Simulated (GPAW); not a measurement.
# EuMn2P2: which magnetic order is lowest

Wanted: the moments of EuMn2P2 and the energy of each order that was tried.

Main program and level: GPAW 26.7.0; PBE with U = 6 eV on Eu f; plane waves with GPAW's PAW setups, scalar-relativistic.

**1. The structure**

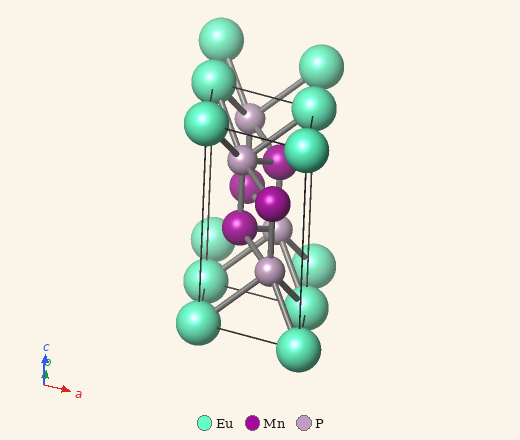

The cell as given, slightly off an axis (europium green, manganese purple, phosphorus pink). 1×2×1 cells are drawn. Bonds to atoms that aren't drawn are left out. Some periodic images of atoms are drawn too.

The cell comes from a database of computed structures and need not be the stable phase.

**2. Order 1, typed as ferro +++**

The parallel start comes first: it fits the smallest cell, keeps the most symmetry and shows whether parallel moments form. A Hubbard U of customary size acts on the open shell; it was not fitted to this crystal.

Input file order1.py:

```python
import json
import numpy as np
from ase import Atoms
from ase.parallel import paropen, parprint
from gpaw import GPAW

atoms = Atoms(['Eu', 'Mn', 'Mn', 'P', 'P'],
    cell=[[3.90985086, 0.0, 0.0],
         [-1.95492543, 3.38603017, 0.0],
         [0.0, 0.0, 6.91392092]],
    scaled_positions=[[0.0, 0.0, 0.0],
         [0.66666667, 0.33333333, 0.61677629],
         [0.33333333, 0.66666667, 0.38322371],
         [0.66666667, 0.33333333, 0.2785192],
         [0.33333333, 0.66666667, 0.7214808]],
    pbc=True,
    magmoms=[7.0, 3.5, 3.5, 0.0, 0.0])
atoms.calc = GPAW(mode={'name': 'pw', 'ecut': 700},
    xc='PBE',
    kpts={'size': (10, 10, 6), 'gamma': True},
    occupations={'name': 'fermi-dirac', 'width': 0.05},
    convergence={'density': 1e-05, 'energy': 1e-05},
    maxiter=200,
    setups={'Eu': ':f,6.0'},
    symmetry={'tolerance': 1e-4},
    txt='order1.txt')
e = atoms.get_potential_energy(force_consistent=True)
res = {'free_energy': e, 'energy_sigma0': atoms.get_potential_energy(), 'fermi_energy': atoms.calc.get_fermi_level()}
res['moments'] = atoms.get_magnetic_moments().tolist()
res['total'] = atoms.get_magnetic_moment()
parprint('site moments (muB):', np.round(res['moments'], 3))
parprint(f"total moment: {res['total']:.3f} muB")
parprint(f'free energy: {e:.6f} eV')
atoms.calc.write('order1.gpw')
with paropen('results.json', 'w') as f:
    json.dump(res, f)
```

The run is started by

```bash
$ OMP_NUM_THREADS=1 mpirun -n 8 gpaw python order1.py > order1.log
```

Numbers of over 12 decimals in the logs are rounded to 6 here.

What it wrote:

```text
site moments (muB): [ 6.722  2.278  2.278 -0.098 -0.098]
total moment: 11.631 muB
free energy: -43.226709 eV

--- order1.txt ---
Input parameters:
  mode=PW(ecut=700),
  convergence={'density': 1e-05, 'energy': 1e-05},
  kpts=MonkhorstPack(size=(10, 10, 6), gamma=True),
  maxiter=200,
  occupations=Occupations(name='fermi-dirac', width=0.05),
  setups={'Eu': ':f,6.0'},
  symmetry=Symmetry(tolerance=0.0001),
  xc=XC(name='PBE')

Diagonalizing LCAO Hamiltonian
Converting LCAO to pw mode

         P
             Mn

         Mn
             P

       Eu

Atoms  # Å, Bohr magnetons
|   | symbol |         x |        y |        z |    initial magnetic moments |
|---|--------|-----------|----------|----------|-----------------------------|
| 0 |     Eu |  0.000000 | 0.000000 | 0.000000 | ( 0.0000,  0.0000,  7.0000) |
| 1 |     Mn |  1.954925 | 1.128677 | 4.264342 | ( 0.0000,  0.0000,  3.5000) |
| 2 |     Mn | -0.000000 | 2.257353 | 2.649578 | ( 0.0000,  0.0000,  3.5000) |
| 3 |      P |  1.954925 | 1.128677 | 1.925660 | ( 0.0000,  0.0000,  0.0000) |
| 4 |      P | -0.000000 | 2.257353 | 4.988261 | ( 0.0000,  0.0000,  0.0000) |

Unit cell  # Å
| periodic |         x |        y |        z |  lengths |     angles |
|----------|-----------|----------|----------|----------|------------|
|      yes |  3.909851 | 0.000000 | 0.000000 | 3.909851 |  90.000000 |
|      yes | -1.954925 | 3.386030 | 0.000000 | 3.909851 |  90.000000 |
|      yes |  0.000000 | 0.000000 | 6.913921 | 6.913921 | 120.000000 |

Number of symmetries: 12

BZ-sampling:
  Number of BZ points: 600
  Number of IBZ points: 72

  Monkhorst-Pack size: [10, 10, 6]
  Monkhorst-Pack shift: [0.05, 0.05, 0.083333]

K-points  # in reciprocal-cell coordinates
|     |                                coordinates |     weight |
|-----|--------------------------------------------|------------|
|   0 | (  0.00000000,   0.00000000,   0.00000000) | 0.00166667 |
|   1 | (  0.00000000,   0.00000000,   0.16666667) | 0.00333333 |
|   2 | (  0.00000000,   0.00000000,   0.33333333) | 0.00333333 |
|   3 | (  0.00000000,   0.00000000,   0.50000000) | 0.00166667 |
|   4 | (  0.10000000,   0.00000000,  -0.33333333) | 0.01000000 |
|   5 | (  0.10000000,   0.00000000,  -0.16666667) | 0.01000000 |
|   6 | (  0.10000000,   0.00000000,   0.00000000) | 0.01000000 |
|   7 | (  0.10000000,   0.00000000,   0.16666667) | 0.01000000 |
|   8 | (  0.10000000,   0.00000000,   0.33333333) | 0.01000000 |
|   9 | (  0.10000000,   0.00000000,   0.50000000) | 0.01000000 |
| ... |                                            |            |
|  71 | (  0.50000000,   0.50000000,   0.50000000) | 0.00500000 |

Plane wave coefficients: 3888
Cutoff: 700.0 eV

Spin-components: 2 (collinear spins)
Bands:           47
Projectors:      30
Spin-degeneracy: 1
Datatype:        complex128

Parallelization:
  kpt:    8
  domain: 1
  band:   1

Density:
  Valence electrons: 57.0
  Components: 2
  Grid points: [24 24 45]
  Charge: 0.0  # |e|

Potential:
  Grid points: [24 24 45]

species:
  Eu:
    name:    Europium
    Z:       63.0
    valence: 17
    core:    46
    charge:  0.0  # [|e|]
    Hubbard: {U: 6.0,  # eV
              l: 3,
              scale: True}
    compensation charges:
      type: gauss
      rc: 0.35  # [Å]
      lmax: 2
    cutoffs:
      filter: 1.17  # [Å]
      core: 1.91  # [Å]
    projectors
    | kind |    occ | energy [eV] | rcut [Å] |
    |------|--------|-------------|----------|
    |   5s |  2.000 |     -44.666 |    1.164 |
    |   6s |  2.000 |      -3.623 |    1.164 |
    |   5p |  6.000 |     -23.775 |    1.164 |
    |   6p |  0.000 |      -1.197 |    1.164 |
    |   5d |  0.000 |      -1.557 |    1.164 |
    |   4f |  7.000 |      -2.712 |    1.164 |
    |    d |        |      25.654 |    1.164 |
    |    f |        |      24.500 |    1.164 |

    Using partial waves for Eu as LCAO basis

  Mn:
    name:    Manganese
    Z:       25.0
    valence: 15
    core:    10
    charge:  0.0  # [|e|]
    compensation charges:
      type: gauss
      rc: 0.38  # [Å]
      lmax: 2
    cutoffs:
      filter: 2.14  # [Å]
      core: 0.86  # [Å]
    projectors
    | kind |    occ | energy [eV] | rcut [Å] |
    |------|--------|-------------|----------|
    |   3s |  2.000 |     -85.859 |    1.275 |
    |   4s |  2.000 |      -5.106 |    1.275 |
    |   3p |  6.000 |     -54.597 |    1.281 |
    |   4p |  0.000 |      -1.371 |    1.281 |
    |   3d |  5.000 |      -6.771 |    1.138 |
    |    d |        |      20.441 |    1.138 |

    Using partial waves for Mn as LCAO basis

  P:
    name:    Phosphorus
    Z:       15.0
    valence: 5
    core:    10
    charge:  0.0  # [|e|]
    compensation charges:
      type: gauss
      rc: 0.30  # [Å]
      lmax: 2
    cutoffs:
      filter: 1.69  # [Å]
      core: 1.81  # [Å]
    projectors
    | kind |    occ | energy [eV] | rcut [Å] |
    |------|--------|-------------|----------|
    |   3s |  2.000 |     -13.968 |    0.953 |
    |   3p |  3.000 |      -5.506 |    0.953 |
    |    s |        |      13.244 |    0.953 |
    |    p |        |      21.705 |    0.953 |
    |    d |        |       0.000 |    0.953 |

    Using partial waves for P as LCAO basis

Reference energy: -376714.815075  # eV

eigensolver:
  PPCG
  Converge bands: occupied
  niter=2

density mixing:
  MSR1-Mixer
  Pratt-step length: 0.05
  Maximum mixing coefficient: 0.75
  Old densities: 10
  SVD Regularization: 0.005
  Good broyden scale: 1.0
  Trust region scale: 1.0
  Backstep threshold: 4.0
  History deletion threshold: 6.0
  Fourier metric: weight=20.0, sigma=0.015

occupation numbers:
  Fermi-Dirac:
    width: 0.0500  # eV

poisson solver:
  ecut: 5600.0  # eV

xc functional:
  name: PBE with 2 nearest neighbor stencil

convergence criteria:
- Maximum integral of absolute [dens]ity change: 1e-05 electrons / valence electron
- Maximum [total energy] change in last 3 cyles: 1e-05 eV / valence electron
- Maximum integral of absolute [eigenst]ate change: 4e-08 eV^2 / valence electron
maximum number of iterations: 200

SCF iterations
|iter     |      energy | eigst |  dens |  magmom |
|---------|-------------|-------|-------|---------|
|iter:   1|       0s |  -43.346168 | +0.60 |       | +14.0290|
|iter:   2|       5s |  -43.013265 | -0.90 | -0.96 | +13.8989|
|iter:   3|      10s |  -42.996999 | -2.38 | -1.18 | +13.8279|
|iter:   4|      15s |  -43.012502 | -1.69 | -1.21 | +13.3700|
|iter:   5|      21s |  -43.124185 | -2.06 | -1.37 | +12.9306|
|iter:   6|      26s |  -43.167287 | -2.39 | -1.54 | +12.5011|
|iter:   7|      31s |  -43.196483 | -2.70 | -1.84 | +12.1296|
|iter:   8|      36s |  -43.209093 | -2.99 | -2.13 | +11.8354|
|iter:   9|      41s |  -43.211743 | -3.45 | -2.32 | +11.7205|
|iter:  10|      46s |  -43.211915 | -3.65 | -2.42 | +11.6171|
|iter:  11|      52s |  -43.212026c| -4.43 | -2.84 | +11.6227|
|iter:  12|      57s |  -43.212060c| -4.64 | -3.22 | +11.6332|
|iter:  13|      62s |  -43.212022c| -5.52 | -3.52 | +11.6311|
|iter:  14|      68s |  -43.212022c| -6.57 | -4.03 | +11.6312|
|iter:  15|      73s |  -43.212021c| -7.21 | -4.54 | +11.6309|
|iter:  16|      75s |  -43.212020c| -8.07c| -5.04c| +11.6307|

Converged in 16 steps
Energy contributions relative to reference atoms: (reference = -376714.815075)

Energy contributions:
  Kinetic:          44.735514
  Coulomb:         -38.883638
  Zero:             -0.011414
  External:          0.000000
  Xc:              -49.037794
  Entropy:          -0.029377
  Spinorbit:         0.000000
  ----------------------------
  Free energy:     -43.226709
  Extrapolated:    -43.212020

dipole moment: (-10.767684, -18.650175, -38.081716)  # |e|*Ang

Total magnetic moment: (0.000000, 0.000000, 11.630651)

Local magnetic moments
|        x |        y |         z |
|----------|----------|-----------|
| 0.000000 | 0.000000 |  6.722038 |  # Eu   0
| 0.000000 | 0.000000 |  2.277825 |  # Mn   1
| 0.000000 | 0.000000 |  2.277825 |  # Mn   2
| 0.000000 | 0.000000 | -0.098056 |  # P    3
| 0.000000 | 0.000000 | -0.098056 |  # P    4

Fermi level: 8.006
Eigenvalues  # (at kpt = [0.000, 0.000, 0.000])
| band index |      eig [eV] | occ [0-1] |      eig [eV] | occ [0-1] |
|------------|---------------|-----------|---------------|-----------|
|          0 |       -72.170 |     1.000 |       -69.645 |     1.000 |
|        ... |               |           |               |           |
|         19 |         4.434 |     1.000 |         5.357 |     1.000 |
|         20 |         6.026 |     1.000 |         7.474 |     1.000 |
|         21 |         6.026 |     1.000 |         7.474 |     1.000 |
|         22 |         6.630 |     1.000 |         8.854 |     0.000 |
|         23 |         6.654 |     1.000 |         8.995 |     0.000 |
|         24 |         6.735 |     1.000 |         8.996 |     0.000 |
|         25 |         6.735 |     1.000 |        10.323 |     0.000 |
|         26 |         6.801 |     1.000 |        10.476 |     0.000 |
|         27 |         6.858 |     1.000 |        10.476 |     0.000 |
|         28 |         6.858 |     1.000 |        10.709 |     0.000 |
|         29 |         6.877 |     1.000 |        11.272 |     0.000 |
|         30 |         7.281 |     1.000 |        11.272 |     0.000 |
|         31 |         7.281 |     1.000 |        11.720 |     0.000 |
|         32 |         8.862 |     0.000 |        12.095 |     0.000 |
|         33 |         8.862 |     0.000 |        12.095 |     0.000 |
|         34 |         9.535 |     0.000 |        13.313 |     0.000 |
|        ... |               |           |               |           |
|         46 |        16.223 |     0.000 |        17.884 |     0.000 |

No gap
No difference between direct/indirect transitions
```

Wall time 86 s (8 MPI ranks of Arm Neoverse V2, shared host); peak memory 2.5 GiB.

Spin moment in the augmentation sphere by atom:

```csv
atom,spin moment in the augmentation sphere (μB)
Eu1,6.72
Mn2,2.28
Mn3,2.28
P4,-0.10
P5,-0.10
```

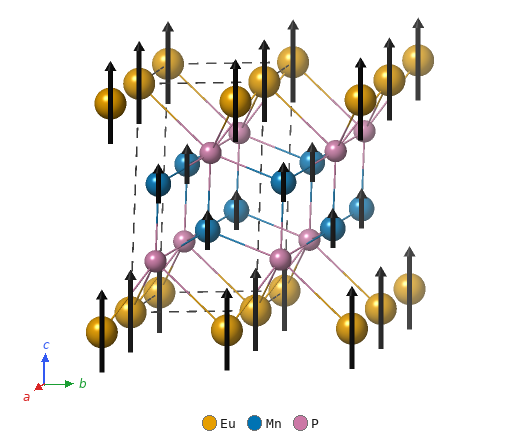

Spin moment in the augmentation sphere as arrows, the longest 6.72 μB. Up and down stand for the sign. Arrows give size and sign along the axis of quantisation, drawn up and down the page. Each arrow also spans its atom, so small moments look longer than they are. Bonds to atoms that aren't drawn are left out. 2×2×1 cells are drawn. Some periodic images of atoms are drawn too.

Read from the output:

```yaml
magnetization: 11.63 μB
final_state: ferromagnetic
```

After 16 cycles the largest moment stands at 6.72 μB.

[end of part 1 of 2]

[Logs and program files are shortened in this print: banners, set-up blocks, solver, clock and traceback lines can be left out without a mark of their own.]

[Logs are printed without paths, hosts, clocks, repeated set-up lines and the standing remarks that a program may print on its own settings, such as how far it seeks lower states.]

[Hosts, paths, dates, database ids (printed as entryN), source tags and the programs' standing remarks are cut or masked in the printed files.]

[Where a cell is said to come from a database of computed structures, the database is the Materials Project.]
